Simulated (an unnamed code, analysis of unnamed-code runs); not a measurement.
# Charge state 0 of V_Na in Na2WO4 (Fd-3m)

Aim: the structure, spin and electronic states of V_Na in Na2WO4 (Fd-3m) with charge 0. The model is a cell of 56 host atoms with 1 Na taken out.

Main program and level: unnamed code; plane-wave PAW DFT, PBEsol; relaxation and single points of a defect supercell.

## 1. The structure

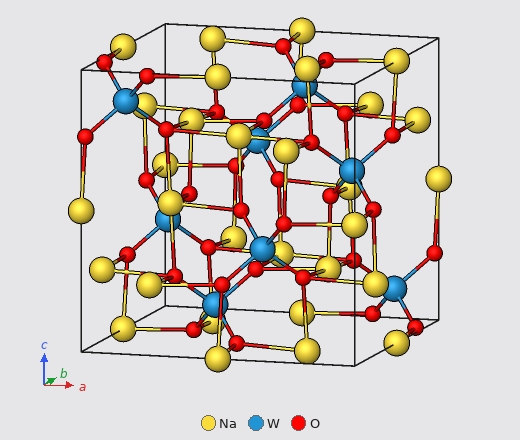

The cell as given, slightly off an axis (sodium yellow, tungsten blue, oxygen red). Some periodic images of atoms are drawn too.

The cell holds 55 atoms: 15 Na, 8 W and 32 O. Cell: a = 9.109 Å, b = 9.109 Å, c = 9.109 Å, α = 90.0°, β = 90.0°, γ = 90.0°. It derives from Na2WO4 (space group Fd-3m). Nearest the centre at fractional (0.875, 0.375, 0.625): O54 at 2.39 Å, O28 at 2.39 Å, O46 at 2.39 Å, O27 at 2.39 Å, O42 at 2.39 Å, O38 at 2.39 Å, Na3 at 3.22 Å, Na14 at 3.22 Å.

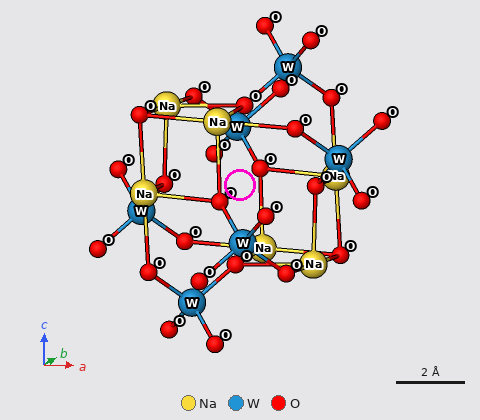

The atoms within 5 Å of the centre. A ring marks the centre wherever it is empty.

The host's dielectric constants go in as inputs: 2.86 for the electrons alone, 6.10 with the ions, from a response run on this crystal (DFPT, PBEsol) at that run's own cell.

The cell's shortest repeat is 9.1 Å.

Spin is on, and the cell's moment is fixed at 1 μB.

## 2. Geometry, PBEsol

Random displacements of about 0.05 Å break the site symmetry at the start, so that the relaxation can reach a distorted minimum if there is one. Forces are taken at the zone centre alone. The electron count is odd, so at least one spin is unpaired; this run locks the moment at 1 μB.

Input file q0_M1.relax_smeared/input.yaml:

```yaml
crystal:
  lattice:
    - [9.10882359, 0.0, 0.0]
    - [0.0, 9.10882359, 0.0]
    - [0.0, 0.0, 9.10882359]
  atoms:
    - { symbol: Na, position: [0.125, 0.375, 0.375] }
    - { symbol: Na, position: [0.125, 0.875, 0.875] }
    - { symbol: Na, position: [0.625, 0.375, 0.875] }
    - { symbol: Na, position: [0.625, 0.875, 0.375] }
    - { symbol: Na, position: [0.375, 0.125, 0.375] }
    - { symbol: Na, position: [0.375, 0.625, 0.875] }
    - { symbol: Na, position: [0.875, 0.125, 0.875] }
    - { symbol: Na, position: [0.875, 0.625, 0.375] }
    - { symbol: Na, position: [0.375, 0.375, 0.125] }
    - { symbol: Na, position: [0.375, 0.875, 0.625] }
    - { symbol: Na, position: [0.875, 0.375, 0.625] }
    - { symbol: Na, position: [0.875, 0.875, 0.125] }
    - { symbol: Na, position: [0.125, 0.125, 0.125] }
    - { symbol: Na, position: [0.125, 0.625, 0.625] }
    - { symbol: Na, position: [0.625, 0.125, 0.625] }
    - { symbol: Na, position: [0.625, 0.625, 0.125] }
    - { symbol: W, position: [0.25, 0.25, 0.75] }
    - { symbol: W, position: [0.25, 0.75, 0.25] }
    - { symbol: W, position: [0.75, 0.25, 0.25] }
    - { symbol: W, position: [0.75, 0.75, 0.75] }
    - { symbol: W, position: [0.0, 0.0, 0.5] }
    - { symbol: W, position: [0.0, 0.5, 0.0] }
    - { symbol: W, position: [0.5, 0.0, 0.0] }
    - { symbol: W, position: [0.5, 0.5, 0.5] }
    - { symbol: O, position: [0.36327612, 0.13672388, 0.63672388] }
    - { symbol: O, position: [0.36327612, 0.63672388, 0.13672388] }
    - { symbol: O, position: [0.86327612, 0.13672388, 0.13672388] }
    - { symbol: O, position: [0.86327612, 0.63672388, 0.63672388] }
    - { symbol: O, position: [0.13672388, 0.36327612, 0.63672388] }
    - { symbol: O, position: [0.13672388, 0.86327612, 0.13672388] }
    - { symbol: O, position: [0.63672388, 0.36327612, 0.13672388] }
    - { symbol: O, position: [0.63672388, 0.86327612, 0.63672388] }
    - { symbol: O, position: [0.13672388, 0.13672388, 0.86327612] }
    - { symbol: O, position: [0.13672388, 0.63672388, 0.36327612] }
    - { symbol: O, position: [0.63672388, 0.13672388, 0.36327612] }
    - { symbol: O, position: [0.63672388, 0.63672388, 0.86327612] }
    - { symbol: O, position: [0.36327612, 0.36327612, 0.86327612] }
    - { symbol: O, position: [0.36327612, 0.86327612, 0.36327612] }
    - { symbol: O, position: [0.86327612, 0.36327612, 0.36327612] }
    - { symbol: O, position: [0.86327612, 0.86327612, 0.86327612] }
    - { symbol: O, position: [0.38672388, 0.11327612, 0.11327612] }
    - { symbol: O, position: [0.38672388, 0.61327612, 0.61327612] }
    - { symbol: O, position: [0.88672388, 0.11327612, 0.61327612] }
    - { symbol: O, position: [0.88672388, 0.61327612, 0.11327612] }
    - { symbol: O, position: [0.11327612, 0.38672388, 0.11327612] }
    - { symbol: O, position: [0.11327612, 0.88672388, 0.61327612] }
    - { symbol: O, position: [0.61327612, 0.38672388, 0.61327612] }
    - { symbol: O, position: [0.61327612, 0.88672388, 0.11327612] }
    - { symbol: O, position: [0.11327612, 0.11327612, 0.38672388] }
    - { symbol: O, position: [0.11327612, 0.61327612, 0.88672388] }
    - { symbol: O, position: [0.61327612, 0.11327612, 0.88672388] }
    - { symbol: O, position: [0.61327612, 0.61327612, 0.38672388] }
    - { symbol: O, position: [0.38672388, 0.38672388, 0.38672388] }
    - { symbol: O, position: [0.38672388, 0.88672388, 0.88672388] }
    - { symbol: O, position: [0.88672388, 0.38672388, 0.88672388] }
    - { symbol: O, position: [0.88672388, 0.88672388, 0.38672388] }
  supercell: [1, 1, 1]
  defects: [{ vacancy: 10 }]
basis:
  ecutwfc: 420
  xc_grid: 2
hamiltonian:
  xc: pbesol
  pseudopotentials: { kind: paw, paw: { folder: soft_1 }, xc_functional: pbe }
kpoints:
  mp_grid: { grid: [1, 1, 1] }
magnetization:
  spin_polarized: true
  initial_magnetization: 1
  spin_locking: { lock_magnetization: hard }
scf:
  occupations: { method: fermi_dirac, width: 0.01 }
  max_iter: 60
output:
  forces: true
  charged_corrections: { epsilon: 2.86, static_epsilon: 6.1 }
relax:
  f_tol: 0.01
  max_steps: 80
  random_displacement: { amplitude: 0.05, seed: 203 }
checkpoint:
  write: "../q0_M1.relax_smeared.run"
  compress: false
  write_wavefunctions: true
  write_every: 100000
```

On the command line:

```console
$ dft run input.yaml --threads 4 --pin off --max-ram 7536MiB --backend cpu --events-out ev --progress --plain --runs-dir out
```

Numbers of over 12 decimals in the logs are rounded to 6 here.

Output:

```text
[... repeated set-up lines and file paths are left out, and long positions are rounded to six places ...]
Engine: dft, aarch64-unknown-linux-gnu
Pseudopotentials: kind: paw
Pseudopotential: Na, paw, valence charge 9, recommended cutoff 420 eV (normal), soft_1/Na.paw
Pseudopotential: W, paw, valence charge 14, recommended cutoff 420 eV (normal), soft_1/W.paw
Pseudopotential: O, paw, valence charge 6, recommended cutoff 420 eV (normal), soft_1/O.paw
Functional definition: PBEsol
  exchange = pbesol_x
  correlation = pbesol_c
Crystal: 55 atoms, lattice volume = 755.765 Å³
Basis set: ecut = 420 eV, 14771 PW (Γ), exchange–correlation on 128×128×128 points (8 copies of the dense FFT grid, shifted against one another)
Bands: 275, of which v1, the nominal top of the filled ones, is band 220 counted from 1 (219 counted from 0)
Symmetry: 1 space group operations
k-points: 1
Non-local potential: Na, projectors of the file, l = 0: 3, l = 1: 2, l = 2: 1
Non-local potential: W, projectors of the file, l = 0: 3, l = 1: 2, l = 2: 2, l = 3: 1
Non-local potential: O, projectors of the file, l = 0: 2, l = 1: 2, l = 2: 1
PAW form: soft (Blöchl's): semilocal exchange-correlation on the pseudo side does not see the compensation charge
PAW frozen core: Na, regenerated for the run's functional, and the local potential with it (the file was generated under x = pbe(κ = 0.804, μ = 0.219515), c = pbe(β = 0.066725))
PAW frozen core: W, regenerated for the run's functional, and the local potential with it (the file was generated under x = pbe(κ = 0.804, μ = 0.219515), c = pbe(β = 0.066725))
PAW frozen core: O, regenerated for the run's functional, and the local potential with it (the file was generated under x = pbe(κ = 0.804, μ = 0.219515), c = pbe(β = 0.066725))
PAW one-centre angular grid: Na, 110 points (default); XC on 64 Gauss nodes
PAW one-centre angular grid: W, 590 points (default); XC on 64 Gauss nodes
PAW one-centre angular grid: O, 110 points (default); XC on 64 Gauss nodes
Initial density: superposition of atomic densities (chi_scale 0.1, normalization cell, long waves kept (reshape's long-wave potential 0.43 eV rms))
Starting moments: Σ|m| = 1 μB on 55 of 55 sites
Initial wavefunctions: pseudopotential atomic-orbital guess
Functional: x = pbesol(κ = 0.804, μ = 0.123457), c = pbesol(β = 0.046)
SCF iter   1: F=—  HF=-122142.789733 eV  |F-HF|=—  |Δ(HF+E_count)|=         —  Δρ=4.71e-2 (↑4.62e-2 ↓4.71e-2)  dr2=9.88e1  dr2_m=1.30e-1  M=1.000 μB ∫|m|=1.025 μB  β_m=0.30  ethr=3.10e-3  ⟨swp⟩=6.0  Hψ=1944  notcnv=0
preconditioner: auto → Resta (q_TF=auto, 2.492 Å⁻¹)  ε∞=4.3  [insulator: Δε(μ)=0.138 eV  Ē_g=11.883 eV  σ=0.010 eV  W_gap=1.00  n_scr=202 (ndim 8)  ℏωp=21.6 eV  f_vac=0.009  D(μ)=0.20/eV (n_scr^D=0)  ε∞_Penn≈4.3]
spin=Collinear: Resta preconditioning applied to the charge; magnetization (m = ρ↑ − ρ↓) channel mixes plain (no charge-response kernel on spin).
SCF iter   2: F=—  HF=-122156.109197 eV  |F-HF|=—  |Δ(HF+E_count)|=    1.33e1  Δρ=3.06e-2 (↑3.02e-2 ↓3.06e-2)  dr2=4.65e1  dr2_m=7.62e-2  M=1.000 μB ∫|m|=1.033 μB  β_m=0.59  ethr=3.10e-3  ⟨swp⟩=3.0  Hψ=1000  notcnv=0  defer=100
SCF iter   3: F=—  HF=-122179.611327 eV  |F-HF|=—  |Δ(HF+E_count)|=    2.35e1  Δρ=8.29e-3 (↑8.21e-3 ↓8.29e-3)  dr2=3.56e0  dr2_m=4.66e-3  M=1.000 μB ∫|m|=1.116 μB  β_m=0.73  ethr=3.10e-3  ⟨swp⟩=5.0  Hψ=1004  notcnv=0  defer=100
SCF iter   4: F=—  HF=-122178.567349 eV  |F-HF|=—  |Δ(HF+E_count)|=    1.04e0  Δρ=3.17e-3 (↑2.66e-3 ↓3.17e-3)  dr2=3.25e-1  dr2_m=7.39e-3  M=1.000 μB ∫|m|=1.168 μB  β_m=0.78  ethr=8.11e-4  ⟨swp⟩=5.5  Hψ=799  notcnv=0  defer=92
SCF iter   5: F=—  HF=-122178.785275 eV  |F-HF|=—  |Δ(HF+E_count)|=   2.18e-1  Δρ=1.41e-3 (↑1.40e-3 ↓1.41e-3)  dr2=6.10e-2  dr2_m=1.25e-3  M=1.000 μB ∫|m|=1.176 μB  β_m=0.89  ethr=7.41e-5  ⟨swp⟩=5.0  Hψ=1020  notcnv=0  defer=92
SCF iter   6: F=—  HF=-122178.787007 eV  |F-HF|=—  |Δ(HF+E_count)|=         —  Δρ=6.06e-4 (↑5.94e-4 ↓6.06e-4)  dr2=7.69e-3  dr2_m=3.15e-4  M=1.000 μB ∫|m|=1.187 μB  β_m=0.89  ethr=1.39e-5  ⟨swp⟩=4.5  Hψ=849  notcnv=0  defer=92
SCF iter   7: F=—  HF=-122178.791922 eV  |F-HF|=—  |Δ(HF+E_count)|=   4.91e-3  Δρ=2.24e-4 (↑1.94e-4 ↓2.24e-4)  dr2=9.41e-4  dr2_m=1.98e-5  M=1.000 μB ∫|m|=1.188 μB  β_m=0.83  ethr=1.75e-6  ⟨swp⟩=5.0  Hψ=840  notcnv=0  defer=92
SCF iter   8: F=—  HF=-122178.792155 eV  |F-HF|=—  |Δ(HF+E_count)|=   2.33e-4  Δρ=7.43e-5 (↑6.36e-5 ↓7.43e-5)  dr2=1.11e-4  dr2_m=5.22e-6  M=1.000 μB ∫|m|=1.188 μB  β_m=0.90  ethr=2.14e-7  ⟨swp⟩=2.0  Hψ=866  notcnv=0  defer=92
SCF iter   9: F=—  HF=-122178.792263 eV  |F-HF|=—  |Δ(HF+E_count)|=   1.08e-4  Δρ=2.31e-5 (↑2.05e-5 ↓2.31e-5)  dr2=1.76e-5  dr2_m=3.33e-7  M=1.000 μB ∫|m|=1.188 μB  β_m=0.95  ethr=2.54e-8  ⟨swp⟩=2.0  Hψ=772  notcnv=0  defer=92
SCF iter  10: F=—  HF=-122178.792281 eV  |F-HF|=—  |Δ(HF+E_count)|=   1.75e-5  Δρ=1.52e-5 (↑1.16e-5 ↓1.52e-5)  dr2=4.85e-6  dr2_m=2.69e-7  M=1.000 μB ∫|m|=1.188 μB  β_m=0.96  ethr=4.01e-9  ⟨swp⟩=2.0  Hψ=806  notcnv=0  defer=92
SCF iter  11: F=—  HF=-122178.792284 eV  |F-HF|=—  |Δ(HF+E_count)|=   3.07e-6  Δρ=6.26e-6 (↑6.08e-6 ↓6.26e-6)  dr2=1.05e-6  dr2_m=2.93e-8  M=1.000 μB ∫|m|=1.188 μB  β_m=0.95  ethr=1.10e-9  ⟨swp⟩=2.0  Hψ=806  notcnv=0  defer=92
SCF iter  12: F=—  HF=-122178.792285 eV  |F-HF|=—  |Δ(HF+E_count)|=   8.54e-7  Δρ=2.57e-6 (↑2.07e-6 ↓2.57e-6)  dr2=1.68e-7  dr2_m=5.06e-9  M=1.000 μB ∫|m|=1.188 μB  β_m=0.94  ethr=2.39e-10  ⟨swp⟩=2.0  Hψ=806  notcnv=0  defer=92
SCF iter  13: F=—  HF=-122178.792285 eV  |F-HF|=—  |Δ(HF+E_count)|=   2.03e-7  Δρ=1.11e-5 (↑1.24e-6 ↓1.11e-5)  dr2=1.53e-6  dr2_m=1.89e-7  M=1.000 μB ∫|m|=1.188 μB  β_m=0.88  ethr=3.83e-11  ⟨swp⟩=1.0  Hψ=1532  notcnv=0
SCF iter  14: F=-122178.792285 eV  HF=-122178.792285 eV  |F-HF|=3.71e-8  |Δ(HF+E_count)|=   4.86e-9  Δρ=1.81e-6 (↑5.54e-7 ↓1.81e-6)  dr2=4.77e-8  dr2_m=4.46e-9  M=1.000 μB ∫|m|=1.188 μB  ethr=3.83e-11  ⟨swp⟩=2.0  Hψ=975  notcnv=0
SCF 1 converged in 14 iterations: F = -122178.792285 eV  dr2 = 4.77e-8
  greatest PAW one-centre occupation: 1.000 electrons in one spin orbital (limit 2), on the W atom at site 21 (counted from 0), in its partial waves of l = 0
relax step   1: F+E_penalty+E_count = -122178.79228503 eV  Δ(F+E_penalty+E_count) = +0.000e0 eV  max|allowed force component| = 5.066e0 eV/Å  Δτ_max = 0.0000 Å  (14 SCF iters, dr2 threshold 2.50e-6 eV, accepted)
[... the SCF cycles and remarks between the steps are left out from here to the last step ...]
relax step   2: F+E_penalty+E_count = -122180.34012839 eV  Δ(F+E_penalty+E_count) = -1.548e0 eV  max|allowed force component| = 1.041e0 eV/Å  Δτ_max = 0.1475 Å  (16 SCF iters, dr2 threshold 1.00e-4 eV, accepted)
relax step   3: F+E_penalty+E_count = -122180.51576609 eV  Δ(F+E_penalty+E_count) = -1.756e-1 eV  max|allowed force component| = 7.107e-2 eV/Å  Δτ_max = 0.0825 Å  (7 SCF iters, dr2 threshold 6.78e-5 eV, accepted)
relax step   4: F+E_penalty+E_count = -122180.51891586 eV  Δ(F+E_penalty+E_count) = -3.150e-3 eV  max|allowed force component| = 1.393e-2 eV/Å  Δτ_max = 0.0206 Å  (8 SCF iters, dr2 threshold 3.16e-7 eV, accepted)
SCF iter   1: F=—  HF=-122180.517409 eV  |F-HF|=—  |Δ(HF+E_count)|=         —  Δρ=1.43e-4 (↑1.27e-4 ↓1.43e-4)  dr2=3.28e-4  dr2_m=6.01e-6  M=1.000 μB ∫|m|=1.225 μB  β_m=0.65  ethr=5.54e-7  ⟨swp⟩=4.0  Hψ=1122  notcnv=0  defer=88
SCF iter   2: F=—  HF=-122180.519023 eV  |F-HF|=—  |Δ(HF+E_count)|=   1.61e-3  Δρ=6.21e-5 (↑5.64e-5 ↓6.21e-5)  dr2=5.90e-5  dr2_m=1.20e-6  M=1.000 μB ∫|m|=1.225 μB  β_m=0.65  ethr=7.47e-8  ⟨swp⟩=1.5  Hψ=806  notcnv=0  defer=88
SCF iter   3: F=—  HF=-122180.519011 eV  |F-HF|=—  |Δ(HF+E_count)|=   1.20e-5  Δρ=1.58e-5 (↑1.58e-5 ↓1.55e-5)  dr2=4.32e-6  dr2_m=2.77e-7  M=1.000 μB ∫|m|=1.225 μB  β_m=0.67  ethr=1.34e-8  ⟨swp⟩=2.0  Hψ=871  notcnv=0  defer=88
SCF iter   4: F=—  HF=-122180.519011 eV  |F-HF|=—  |Δ(HF+E_count)|=   3.01e-8  Δρ=6.90e-6 (↑4.60e-6 ↓6.90e-6)  dr2=6.42e-7  dr2_m=1.03e-7  M=1.000 μB ∫|m|=1.225 μB  β_m=0.80  ethr=9.85e-10  ⟨swp⟩=2.0  Hψ=896  notcnv=0  defer=88
SCF iter   5: F=—  HF=-122180.519012 eV  |F-HF|=—  |Δ(HF+E_count)|=   2.23e-7  Δρ=2.73e-6 (↑1.58e-6 ↓2.73e-6)  dr2=9.90e-8  dr2_m=1.06e-8  M=1.000 μB ∫|m|=1.225 μB  β_m=0.86  ethr=1.46e-10  ⟨swp⟩=2.0  Hψ=792  notcnv=0  defer=88
SCF iter   6: F=—  HF=-122180.519012 eV  |F-HF|=—  |Δ(HF+E_count)|=   4.85e-8  Δρ=4.23e-6 (↑1.54e-6 ↓4.23e-6)  dr2=2.64e-7  dr2_m=1.78e-8  M=1.000 μB ∫|m|=1.225 μB  β_m=0.78  ethr=2.26e-11  ⟨swp⟩=2.0  Hψ=806  notcnv=0  defer=88
SCF iter   7: F=-122180.519012 eV  HF=-122180.519012 eV  |F-HF|=5.50e-9  |Δ(HF+E_count)|=   2.01e-8  Δρ=7.93e-7 (↑2.86e-7 ↓7.93e-7)  dr2=8.13e-9  dr2_m=7.35e-10  M=1.000 μB ∫|m|=1.225 μB  ethr=2.26e-11  ⟨swp⟩=1.5  Hψ=1291  notcnv=0
the starting moments were not kept: 6 of 55 ended reversed and 0 kept their direction, counting a site from 0.1 of the cell's largest site moment. [...]
SCF 5 converged in 7 iterations: F = -122180.519012 eV  dr2 = 8.13e-9
relax step   5: F+E_penalty+E_count = -122180.51901164 eV  Δ(F+E_penalty+E_count) = -9.578e-5 eV  max|allowed force component| = 4.447e-3 eV/Å  Δτ_max = 0.0025 Å  (7 SCF iters, accepted)
NSCF: frozen V_eff on 1 k-points
the band table was solved once a step of the walk had ended and its energy, with any forces and stress, was formed, with the checks that follow a solve (2038 applications of the Hamiltonian). They found nothing against the state; [...]
SCF converged after 7 iterations
Stability checked in part: among states of this total moment the steps that led to this state did not find it unstable. No probe was made; neither looks for a lower state of another moment (fixed_total_moment; see scf.lower_state_search)
Magnetization: 1.0000 μB (220.0000 up, 219.0000 down)
Absolute magnetization: 1.2253 μB (∫|ρ↑−ρ↓|, with the PAW one-centre terms)
Spin contamination: 0.0009 ħ² per cell (⟨S²⟩ above its minimum at these occupations)
Per-site moments (μB) at R_I (Å): [(-3.1850093467161984e-5, 0.961554), (-2.9911271182271424e-5, 0.983087), (-3.226807464769303e-5, 0.961603), [... 52 left out ...]
Free energy (F): -122180.519012 eV
Harris-Foulkes:  -122180.519012 eV  (|F-HF|=5.50e-9)
Internal energy: -122180.503081 eV  (E = F + TS)
E sigma→0 (E₀):  -122180.511046 eV
Entropy (-TS):   -0.015931 eV (-0.290 meV/atom)
Fermi energy:    4.061704 (↑ 6.526607, ↓ 4.061704) eV
--- Per-component energies (eV) ---
  E_band       = -5773.995584
  E_kinetic    = 10407.143688
  E_local      = -41931.365479  (includes V_loc(G=0)·N_el)
  E_nonlocal   = 5695.024289
  E_hartree    = 14818.629261
  E_xc         = -4914.817796
  E_vxc        = -5427.290903  (∫ρ·V_xc dr)
  E_paw        = -76877.536407  (= ΣΔE_a)
  E_vpaw       = -4154.792875  (= ΣTr[D̂ρ^β])
  E_aug_tail   = 0.026986  (compensation charges beyond the density's cutoff)
  E_ewald      = -29381.332106
  E_core_change = 3.724483  (= ΣΔE_core)
  E_smearing   = -0.015931  (= −TS)
  E_closure    = 0.000000  (closes the sum)
  Σ components = -122180.519012   (vs F -122180.519012, Δ=0.00e0)
--- Forces (eV/Å), atoms counted from 1 ---
  atom   1  Na    -0.00051127    -0.00007475    -0.00030296
  atom   2  Na    -0.00043711    -0.00005085     0.00039560
  atom   3  Na    -0.00010244     0.00118492     0.00068816
  [... 3 atoms left out ...]
  atom   7  Na     0.00117744    -0.00078435     0.00065133
  [... 5 atoms left out ...]
  atom  13  Na    -0.00030688    -0.00006799    -0.00033346
  atom  14  Na    -0.00007113    -0.00042956    -0.00129837
  [... 12 atoms left out ...]
  atom  27  O     -0.00087616    -0.00013373    -0.00008010
  atom  28  O      0.00210513    -0.00196451     0.00229651
  [... 9 atoms left out ...]
  atom  38  O     -0.00080053    -0.00046030    -0.00120283
  [... 3 atoms left out ...]
  atom  42  O     -0.00034711     0.00042217     0.00093790
  [... 3 atoms left out ...]
  atom  46  O      0.00097264    -0.00100993     0.00112287
  [... 7 atoms left out ...]
  atom  54  O     -0.00131596    -0.00090911    -0.00156305
  [... 1 atom left out ...]
  max |Σ_I F_I| component: 5.42e-5 eV/Å
--- Band table (eV) ---
  k-point 0 ↑: bands = ["-68.8646", "-68.8638", "-68.8058", "-68.8056", [... 267 left out ...] "14.1324", "14.1416", "14.1786", "14.1786"]
  k-point 0 ↓: bands = ["-68.8680", "-68.8673", "-68.8115", "-68.8113", [... 267 left out ...] "14.1462", "14.1468", "14.1866", "14.1867"]
--- Relaxed structure (5 steps of the walk, 5 accepted, 0 SCFs on fresh bases) ---
  F+E_penalty+E_count = -122180.51901164 eV   max|allowed force component| = 4.447e-3 eV/Å
  atoms:
    - { symbol: Na, position: [0.115176, 0.370396, 0.384862] }
    - { symbol: Na, position: [0.124205, 0.875206, 0.873584] }
    - { symbol: Na, position: [0.635468, 0.379981, 0.864541] }
    [... 3 atoms left out ...]
    - { symbol: Na, position: [0.880072, 0.135384, 0.864536] }
    [... 5 atoms left out ...]
    - { symbol: Na, position: [0.115181, 0.615051, 0.629524] }
    - { symbol: Na, position: [0.635459, 0.135383, 0.619952] }
    [... 12 atoms left out ...]
    - { symbol: O, position: [0.861946, 0.650945, 0.638149] }
    - { symbol: O, position: [0.150970, 0.361793, 0.638111] }
    [... 9 atoms left out ...]
    - { symbol: O, position: [0.861888, 0.361764, 0.349059] }
    [... 3 atoms left out ...]
    - { symbol: O, position: [0.888729, 0.099484, 0.611263] }
    [... 3 atoms left out ...]
    - { symbol: O, position: [0.599613, 0.388647, 0.611290] }
    [... 7 atoms left out ...]
    - { symbol: O, position: [0.888734, 0.388614, 0.900435] }
    [... 1 atom left out ...]
```

It took 75 s on 4 threads of Arm Neoverse V1, shared host; peak memory 1.5 GiB; 4.8 min of CPU time.

(Continued in part 2 of 2.)

[Logs are printed without paths, hosts, clocks, repeated set-up lines and the standing remarks that a program may print on its own settings, such as how far it seeks lower states.]

[Hosts, paths, dates, database ids (printed as entryN), source tags and the programs' standing remarks are cut or masked in the printed files.]

[A defect's name tells the site on which it was built; relaxed atoms can leave that site.]

[For some hosts the program warned that the k-mesh of the response run may be too coarse for force constants and the static dielectric constant; such warnings are not shown here.]
